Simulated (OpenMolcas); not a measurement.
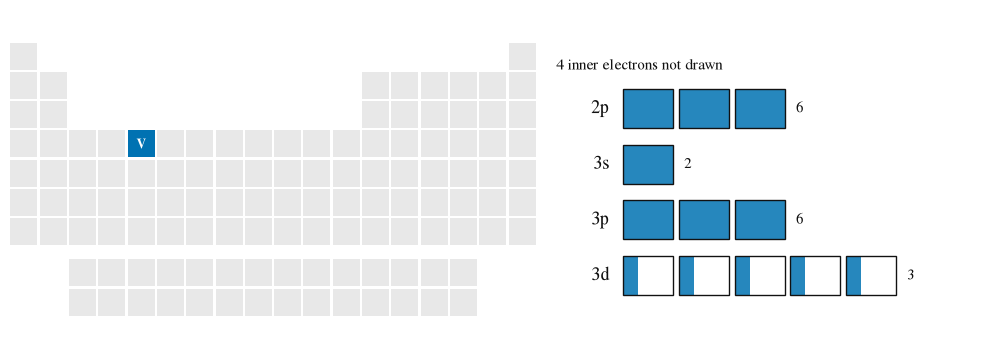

*Left, the place of vanadium in the periodic table; right, the outer shells of the leading configuration of the lowest level: a box for each of the 2l + 1 orbitals, shaded by the share of the shell that is filled, with the electron count at the right.*

**Multiconfigurational calculation: V²⁺ (part 1 of 2)**

- system: V²⁺, among 8 point charges of −1.28 e at 2.14 Å, cube (Oh), whose field is part of the energies.
- method: state-averaged CASSCF, active space 3 electrons in the shell 3d, basis ANO-RCC-VTZP, DKH2 scalar Hamiltonian, spin-orbit coupling by RASSI with atomic mean-field integrals (OpenMolcas)

The input:
```
&GATEWAY
Coord
1

V 0.0 0.0 0.0
Basis=ANO-RCC-VTZP
Group=XYZ
NoMove
AngMom=0.0 0.0 0.0
AMFI
XField
4 Angstrom 0
1.235530 1.235530 1.235530 -1.280000
1.235530 1.235530 -1.235530 -1.280000
1.235530 -1.235530 1.235530 -1.280000
1.235530 -1.235530 -1.235530 -1.280000
&SEWARD
&RASSCF
FileOrb=start.orb
Symmetry=1
Spin=4
nActEl=3 0 0
Inactive=3 6
Ras2=5 0
CIRoot=10 10 1
SDav=10
CIMx=300
Iter=120 100
PrWF=0.3
OrbListing=Nothing
MaxOrb=0
>>> COPY $Project.JobIph JOB001
&RASSCF
FileOrb=start.orb
Symmetry=1
Spin=2
nActEl=3 0 0
Inactive=3 6
Ras2=5 0
CIRoot=40 40 1
SDav=40
CIMx=300
Iter=120 100
PrWF=0.3
OrbListing=Nothing
MaxOrb=0
>>> COPY $Project.JobIph JOB002
&RASSI
NrOfJobIphs=2 10 40
1 2 3 4 5 6 7 8 9 10
1 2 3 4 5 6 7 8 9 10 11 12 13 14 15 16 17 18 19 20 21 22 23 24 25 26 27
28 29 30 31 32 33 34 35 36 37 38 39 40
IphNames
JOB001
JOB002
EJob
SpinOrbit
DIPRint=1.0
SOCoupling=1000.0
Subsets=2
Property=9
'ANGMOM' 1 'ANGMOM' 2 'ANGMOM' 3 'MLTPL  1' 1 'MLTPL  1' 2 'MLTPL  1' 3
'AMFI' 1 'AMFI' 2 'AMFI' 3
SOProperty=3
'ANGMOM' 1 'ANGMOM' 2 'ANGMOM' 3
```

The file start.orb holds starting orbitals from an earlier step. A driver script formed the levels outside the program, from RASSI's spin-orbit matrix and the active-space energies, averaged over the components of each term or state.

Log (extracts):
```
--- SEWARD ---
Basis set label: V.ANO-RCC...6S5P3D2F1G.

      Electronic valence basis set:
      ------------------
      Associated Effective Charge  23.000000 au
      Associated Actual Charge     23.000000 au
      Nuclear Model: Point charge

      Shell  nPrim  nBasis  Cartesian Spherical Contaminant
         s      21       6        X
         p      15       5        X
         d      10       3                 X
         f       6       2                 X
         g       4       1                 X
                  Relativistic Douglas-Kroll-Hess integrals:
                    - DKH order of Hamiltonian: 2
                    - DKH order of Properties : 0
                  Atomic mean-field integrals
--- RASSCF ---
Wave function specifications:
      -----------------------------

      Number of closed shell electrons          18
      Number of electrons in active shells       3
      Max number of holes in RAS1 space          0
      Max nr of electrons in RAS3 space          0
      Number of inactive orbitals                9
      Number of active orbitals                  5
      Number of secondary orbitals              45
      Spin quantum number                      1.5
      State symmetry                             1
Orbital specifications:
      -----------------------

      Symmetry species                           1   2
                                                ag  au
      Frozen orbitals                            0   0
      Inactive orbitals                          3   6
      Active orbitals                            5   0
      RAS1 orbitals                              0   0
      RAS2 orbitals                              5   0
      RAS3 orbitals                              0   0
      Secondary orbitals                        22  23
      Deleted orbitals                           0   0
      Number of basis functions                 30  29
      Number of CSFs                            10
      Number of root(s) required                10
      Iter CI   SX   CI       RASSCF       Energy    max ROT     max BLB   max BLB  Level Ln srch  Step   QN
          iter iter root      energy       change     param      element    value   shift minimum  type update
 Nr of preliminary CI iterations:   1
        1   1   10    0  -952.42703118    0.00E+00  -8.11E-02    5  11 2 -1.22E-01*  0.91   0.00    SX    NO
        2   1    9    0  -952.46282466   -3.58E-02* -2.69E-02    3  11 1 -5.00E-02*  0.99   0.00    SX    NO
        3   1    9    0  -952.46775247   -4.93E-03*  1.83E-02    4  12 1  1.48E-02*  1.00   0.00    SX    NO
        4   1    8    0  -952.46929215   -1.54E-03* -1.07E-02    5  13 1  8.45E-03*  1.00   0.00    SX    NO
        5   1    8    0  -952.46983493   -5.43E-04*  1.50E-02    7  15 1  5.10E-03*  1.01   2.49    LS   YES
        6   1    8    0  -952.47013698   -3.02E-04* -1.18E-03    6  15 2  1.90E-03*  1.01   1.06    QN   YES
        7   1    7    0  -952.47014092   -3.94E-06*  3.91E-04    6  15 2  4.39E-04*  1.01   1.20    QN   YES
        8   1    5    0  -952.47014143   -5.07E-07* -3.38E-04    6  14 1 -1.39E-04*  1.01   1.38    QN   YES
        9   1    6    0  -952.47014157   -1.35E-07*  2.38E-04    6  15 2 -1.12E-04*  1.01   1.49    QN   YES
       10   1    6    0  -952.47014162   -4.93E-08* -7.53E-05    5  14 2 -7.75E-05   1.01   1.38    QN   YES
       11   1    5    0  -952.47014163   -9.45E-09  -5.68E-06    5  14 2 -1.85E-05   1.01   1.17    QN   YES
      Convergence after 11 iterations
       12   1    5    0  -952.47014163   -5.01E-10  -5.68E-06    3   9 1 -1.91E-06   1.01   1.17    QN   YES
      Natural orbitals and occupation numbers for root  1
      sym 1:   0.953990   1.000000   0.046010   0.046010   0.953990
      Natural orbitals and occupation numbers for root  2
      sym 1:   0.068968   0.931032   1.000000   0.068968   0.931032
      Natural orbitals and occupation numbers for root  3
      sym 1:   0.061798   0.061798   0.938202   0.938202   1.000000
::    RASSCF root number  1 Total energy:   -952.50080380
::    RASSCF root number  2 Total energy:   -952.50080380
::    RASSCF root number  3 Total energy:   -952.50080380
::    RASSCF root number  4 Total energy:   -952.48650796
::    RASSCF root number  5 Total energy:   -952.48650796
::    RASSCF root number  6 Total energy:   -952.48650796
::    RASSCF root number  7 Total energy:   -952.46810764
::    RASSCF root number  8 Total energy:   -952.42379111
::    RASSCF root number  9 Total energy:   -952.42379111
::    RASSCF root number 10 Total energy:   -952.42379111
--- RASSCF ---
Wave function specifications:
      -----------------------------

      Number of closed shell electrons          18
      Number of electrons in active shells       3
      Max number of holes in RAS1 space          0
      Max nr of electrons in RAS3 space          0
      Number of inactive orbitals                9
      Number of active orbitals                  5
      Number of secondary orbitals              45
      Spin quantum number                      0.5
      State symmetry                             1
Orbital specifications:
      -----------------------

      Symmetry species                           1   2
                                                ag  au
      Frozen orbitals                            0   0
      Inactive orbitals                          3   6
      Active orbitals                            5   0
      RAS1 orbitals                              0   0
      RAS2 orbitals                              5   0
      RAS3 orbitals                              0   0
      Secondary orbitals                        22  23
      Deleted orbitals                           0   0
      Number of basis functions                 30  29
      Number of CSFs                            40
      Number of root(s) required                40
      Iter CI   SX   CI       RASSCF       Energy    max ROT     max BLB   max BLB  Level Ln srch  Step   QN
          iter iter root      energy       change     param      element    value   shift minimum  type update
 Nr of preliminary CI iterations:   1
        1   1    7    0  -952.37495822    0.00E+00   1.27E-02    8  16 1 -1.04E-02*  1.01   0.00    SX    NO
        2   1    9    0  -952.37586002   -9.02E-04*  7.00E-03    5  12 2 -8.29E-03*  0.99   0.00    SX    NO
        3   1    8    0  -952.37615358   -2.94E-04*  5.04E-03    5  12 2 -3.62E-03*  0.99   0.00    SX    NO
        4   1    8    0  -952.37627741   -1.24E-04*  3.51E-03    8  16 1 -2.34E-03*  0.99   0.00    SX    NO
        5   1    8    0  -952.37633269   -5.53E-05*  5.16E-03    8  16 1 -1.64E-03*  0.99   2.50    LS   YES
        6   1    7    0  -952.37637478   -4.21E-05* -2.49E-03    8  16 1 -6.07E-04*  0.99   1.40    QN   YES
        7   1    7    0  -952.37638014   -5.37E-06*  5.85E-04    4  12 1  2.60E-04*  0.99   1.16    QN   YES
        8   1    7    0  -952.37638094   -7.93E-07*  5.69E-04    4  12 1  1.66E-04*  0.99   1.97    LS   YES
        9   1    6    0  -952.37638119   -2.56E-07*  2.22E-04    4  17 1  9.11E-05   0.99   1.00    QN   YES
       10   1    6    0  -952.37638137   -1.77E-07*  9.78E-05    4  17 1  4.89E-05   0.99   1.44    LS   YES
       11   1    5    0  -952.37638139   -1.82E-08*  2.79E-05    3  11 1  5.71E-05   0.99   1.00    QN   YES
       12   1    5    0  -952.37638139   -6.27E-09   1.77E-05    3  11 1  2.01E-05   0.99   1.63    QN   YES
      Convergence after 12 iterations
       13   1    5    0  -952.37638139   -1.13E-09   1.77E-05    5  15 2 -1.84E-06   0.99   1.63    QN   YES
      Natural orbitals and occupation numbers for root  1
      sym 1:   0.076788   1.779642   0.114622   0.064522   0.964426
      Natural orbitals and occupation numbers for root  2
      sym 1:   1.779642   0.964426   0.093833   0.106099   0.056000
      Natural orbitals and occupation numbers for root  3
      sym 1:   0.760263   1.289254   0.256983   0.244934   0.448565
::    RASSCF root number  1 Total energy:   -952.44174992
::    RASSCF root number  2 Total energy:   -952.44174992
::    RASSCF root number  3 Total energy:   -952.43292855
::    RASSCF root number  4 Total energy:   -952.43292855
::    RASSCF root number  5 Total energy:   -952.43292855
::    RASSCF root number  6 Total energy:   -952.42921363
::    RASSCF root number  7 Total energy:   -952.42921363
::    RASSCF root number  8 Total energy:   -952.42921363
::    RASSCF root number  9 Total energy:   -952.41798925
::    RASSCF root number 10 Total energy:   -952.41285060
::    RASSCF root number 11 Total energy:   -952.41285060
::    RASSCF root number 12 Total energy:   -952.41285060
::    RASSCF root number 13 Total energy:   -952.40716234
::    RASSCF root number 14 Total energy:   -952.40716234
::    RASSCF root number 15 Total energy:   -952.40716234
::    RASSCF root number 16 Total energy:   -952.40190147
::    RASSCF root number 17 Total energy:   -952.40190147
::    RASSCF root number 18 Total energy:   -952.40190147
::    RASSCF root number 19 Total energy:   -952.39472152
::    RASSCF root number 20 Total energy:   -952.39472152
::    RASSCF root number 21 Total energy:   -952.38655769
::    RASSCF root number 22 Total energy:   -952.38655769
::    RASSCF root number 23 Total energy:   -952.38655769
::    RASSCF root number 24 Total energy:   -952.38609413
::    RASSCF root number 25 Total energy:   -952.38609413
::    RASSCF root number 26 Total energy:   -952.38572133
::    RASSCF root number 27 Total energy:   -952.38572132
::    RASSCF root number 28 Total energy:   -952.38572132
::    RASSCF root number 29 Total energy:   -952.34039914
::    RASSCF root number 30 Total energy:   -952.34039914
```

(Continued in part 2.) Outcome of the run: converged.

The OpenMolcas run behind this took 7.8 s of wall time on one thread (processor not recorded).
